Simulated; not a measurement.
Al2Cu: single-point calculation

System: Al2Cu (3 atoms in the cell).
Method: DFT, PBE, plane waves, PAW, PAW set soft_1, no spin polarisation.

The structure derives from a Materials Project entry. Figures and captions count atoms from 1; the log counts them from 0 in places.

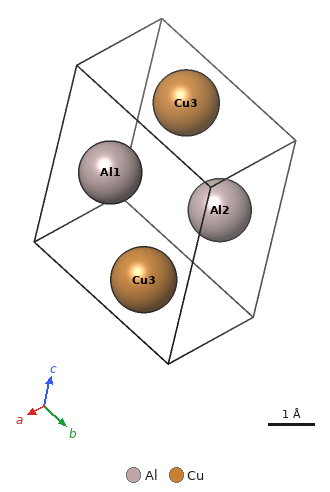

The structure as given in the input (spheres-only view of the cell of the calculation, seen slightly off an axis; atoms are numbered from 1 in the order of the input). An atom can appear more than once, as a periodic image.

Results in brief

| quantity | value |
| --- | --- |
| outcome | converged |
| space group (tolerance 0.01 Å) | Fm-3m (225) |
| electrons treated | 25 |
| free energy | −7699.0091 eV |
| Fermi energy | 9.004 eV |
| gap on the k-point mesh | none (metallic) |
| pressure | 0.88 GPa |
| largest force (length of the vector) | under 0.001 eV/Å |
| hardware | 1 thread of Arm Neoverse V2, 24 GiB of memory available, shared host |
| wall time | 5.9 s |
| peak memory | 0.35 GiB |

Settings chosen away from the usual ones: basis.ecutwfc set to 250 eV (from 420). These settings are looser than, or depart from, a standard set-up, so the numbers are not reference values for this system. Warnings of the run: the cutoff is below the recommended one.

The input
```yaml
crystal:
  lattice:
    - [-2.044564393, 2.044564393, 2.8911863762]
    - [2.044564393, -2.044564393, 2.8911863762]
    - [2.044564393, 2.044564393, -2.8911863762]
  atoms:
    - { symbol: Al, position: [0.75, 0.25, 0.5] }
    - { symbol: Al, position: [0.25, 0.75, 0.5] }
    - { symbol: Cu, position: [0.5, 0.5, 0.0] }
basis:
  ecutwfc: "250 eV"
kpoints:
  mp_grid: { grid: [14, 14, 14] }
hamiltonian:
  xc: pbe
  pseudopotentials: { kind: paw, paw: { folder: soft_1 } }
scf:
  occupations: { method: gaussian, width: 0.1 }
output:
  forces: true
  eigenvalues: true
  stress: true
```

Launch command:
```bash
dft run input.yaml --threads 1 --pin off --max-ram 3072MiB --backend cpu --events-out ev --progress --plain --runs-dir out
```

Log
```
Warning: basis.ecutwfc = 250 eV is below the records' recommended 420 eV, and the density's cutoff is lower with it unless basis.ecutrho_ratio is high enough to keep the records' density cutoff: compare with a run at a higher cutoff
Engine: dft, aarch64-unknown-linux-gnu
Pseudopotentials: kind: paw
Pseudopotential: Al, paw, valence charge 3, recommended cutoff 420 eV (normal), [file]
Pseudopotential: Cu, paw, valence charge 19, recommended cutoff 420 eV (normal), [file]
Functional definition: PBE
  parameter kappa = 0.804
  parameter beta = 0.06672455060314922
  exchange = pbe_x(kappa = kappa, mu = beta*pi^2/3)
  correlation = pbe_c(beta = beta)
Crystal: 3 atoms, lattice volume = 48.343 Å³
Basis set: ecut = 250 eV, 411 PW (Γ), exchange–correlation on 48×48×48 points (8 copies of the dense FFT grid, shifted against one another)
Bands: 17, of which v1, the nominal top of the filled ones, is band 13 counted from 1 (12 counted from 0)
Symmetry: 16 space group operations
Space group: I4/mmm (ITA 139), of the structure as read, at distance tolerance 3.6e-5 Å
k-points: 244 of 2744
Non-local potential: Al, projectors of the file, l = 0: 2, l = 1: 2, l = 2: 1
Non-local potential: Cu, projectors of the file, l = 0: 3, l = 1: 2, l = 2: 3, l = 3: 1
PAW form: soft (Blöchl's): semilocal exchange-correlation on the pseudo side does not see the compensation charge
PAW one-centre angular grid: Al, 110 points (default); XC on 64 Gauss nodes
PAW one-centre angular grid: Cu, 590 points (default); XC on 64 Gauss nodes
Initial density: superposition of atomic densities (chi_scale 0.1, normalization cell, long waves kept (reshape's long-wave potential 0.00 eV rms))
Initial wavefunctions: pseudopotential atomic-orbital guess
Functional: x = pbe(κ = 0.804, μ = 0.2195149727645171), c = pbe(β = 0.06672455060314922)
SCF iter   1: F=—  HF=-7702.874570 eV  |F-HF|=—  |Δ(HF+E_count)|=         —  Δρ=3.36e-1  dr2=3.68e1  ethr=3.10e-3  ⟨swp⟩=4.5  Hψ=18572  notcnv=0
preconditioner: auto → Kerker (q_TF=auto, 2.444 Å⁻¹)  [metal: Δε(μ)=0.050 eV  Ē_g=7.036 eV  σ=0.100 eV  W_gap=0.27  n_scr=14 (ndim 8)  ℏωp=22.0 eV  f_vac=0.000  D(μ)=1.36/eV (n_scr^D=14)]
SCF iter   2: F=—  HF=-7699.576835 eV  |F-HF|=—  |Δ(HF+E_count)|=    3.30e0  Δρ=1.10e-1  dr2=4.74e0  ethr=3.10e-3  ⟨swp⟩=2.0  Hψ=10183  notcnv=0  defer=63
SCF iter   3: F=—  HF=-7699.095830 eV  |F-HF|=—  |Δ(HF+E_count)|=   4.81e-1  Δρ=3.41e-2  dr2=6.09e-1  ethr=3.10e-3  ⟨swp⟩=2.0  Hψ=8128  notcnv=0  defer=66
SCF iter   4: F=—  HF=-7699.012719 eV  |F-HF|=—  |Δ(HF+E_count)|=   8.31e-2  Δρ=7.99e-3  dr2=1.71e-2  ethr=2.44e-3  ⟨swp⟩=2.0  Hψ=6498  notcnv=0  defer=73
SCF iter   5: F=—  HF=-7699.009263 eV  |F-HF|=—  |Δ(HF+E_count)|=   3.46e-3  Δρ=6.13e-4  dr2=3.55e-4  ethr=6.82e-5  ⟨swp⟩=2.2  Hψ=6972  notcnv=0  defer=73
SCF iter   6: F=—  HF=-7699.009162 eV  |F-HF|=—  |Δ(HF+E_count)|=   1.01e-4  Δρ=4.71e-4  dr2=1.13e-4  ethr=1.42e-6  ⟨swp⟩=2.2  Hψ=5355  notcnv=0  defer=73
SCF iter   7: F=—  HF=-7699.009145 eV  |F-HF|=—  |Δ(HF+E_count)|=   1.75e-5  Δρ=5.54e-5  dr2=2.10e-6  ethr=4.51e-7  ⟨swp⟩=2.1  Hψ=6008  notcnv=0  defer=73
SCF iter   8: F=—  HF=-7699.009129 eV  |F-HF|=—  |Δ(HF+E_count)|=   1.57e-5  Δρ=1.90e-5  dr2=1.97e-7  ethr=8.38e-9  ⟨swp⟩=2.0  Hψ=6135  notcnv=0  defer=73
SCF iter   9: F=-7699.009129 eV  HF=-7699.009129 eV  |F-HF|=5.03e-9  |Δ(HF+E_count)|=   4.90e-8  Δρ=4.45e-6  dr2=8.16e-9  ethr=4.00e-10  ⟨swp⟩=5.4  Hψ=15052  notcnv=0
SCF 1 converged in 9 iterations: F = -7699.009129 eV  dr2 = 8.16e-9
  greatest PAW one-centre occupation: 1.007 electrons in one spin orbital (limit 2), on the Cu atom at site 2 (counted from 0), in its partial waves of l = 0
```

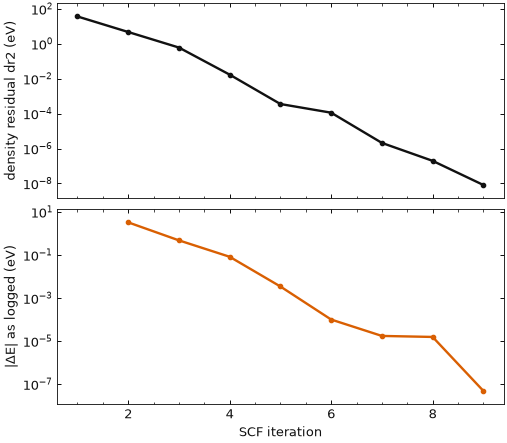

Convergence of the self-consistent field: density residual dr2 and size of the energy change against the SCF iteration. The residual falls at every step.

```
SCF converged after 9 iterations
Free energy (F): -7699.009129 eV
Harris-Foulkes:  -7699.009129 eV  (|F-HF|=5.03e-9)
Internal energy: -7699.003777 eV  (E = F + TS)
E sigma→0 (E₀):  -7699.006453 eV
Entropy (-TS):   -0.005353 eV (-1.784 meV/atom)
Fermi energy:    9.003977 eV
--- Per-component energies (eV) ---
  E_band       = -504.209314
  E_kinetic    = 307.957618
  E_local      = -6408.363837  (includes V_loc(G=0)·N_el)
  E_nonlocal   = 935.645179
  E_hartree    = 2803.356621
  E_xc         = -144.202833
  E_vxc        = -147.259698  (∫ρ·V_xc dr)
  E_paw        = -2777.790864  (= ΣΔE_a)
  E_vpaw       = -798.848906  (= ΣTr[D̂ρ^β])
  E_aug_tail   = -0.046424  (compensation charges beyond the density's cutoff)
  E_ewald      = -2415.559237
  E_smearing   = -0.005353  (= −TS)
  E_closure    = -0.000000  (closes the sum)
  Σ components = -7699.009129   (vs F -7699.009129, Δ=0.00e0)
--- Forces (eV/Å), atoms counted from 1 ---
  atom   1  Al    -0.00000000     0.00000000     0.00000000
  atom   2  Al     0.00000000     0.00000000    -0.00000000
  atom   3  Cu     0.00000000    -0.00000000     0.00000000
  max |Σ_I F_I| component: 2.08e-17 eV/Å
--- Stress (GPa, compression-positive) ---
        0.879200      -0.000000      -0.000000
       -0.000000       0.879200       0.000000
       -0.000000      -0.000000       0.885731
  P = ⅓ Tr σ = 0.8814 GPa (8.814 kbar)
--- Band table (eV; the first three rows and the last of 244) ---
  k-point 0: bands = ["-105.0612", "-62.4779", "-62.4778", "-62.4778", "-1.1407", "4.4168", "4.4168", "4.4168", "4.9052", "4.9053", "11.8061", "11.8071", "11.8071", "11.9793", "11.9793", "11.9799", "12.9947"]
  k-point 1: bands = ["-105.1190", "-62.5063", "-62.5062", "-62.5054", "-1.0510", "4.3563", "4.3988", "4.3989", "4.8747", "4.8955", "10.7333", "10.7341", "11.2967", "11.6044", "13.1645", "13.1654", "13.6695"]
  k-point 2: bands = ["-105.1379", "-62.5256", "-62.5098", "-62.5098", "-0.7802", "4.2774", "4.4314", "4.4315", "4.8089", "4.9144", "9.7222", "9.7230", "10.6030", "10.6353", "12.8948", "14.5255", "14.5266"]
  k-point 243: bands = ["-105.1601", "-62.5278", "-62.5278", "-62.5177", "2.8607", "3.2435", "3.7950", "4.8252", "4.8252", "5.0114", "5.1871", "7.0646", "7.0646", "9.1238", "10.4941", "17.8562", "19.4376"]
```
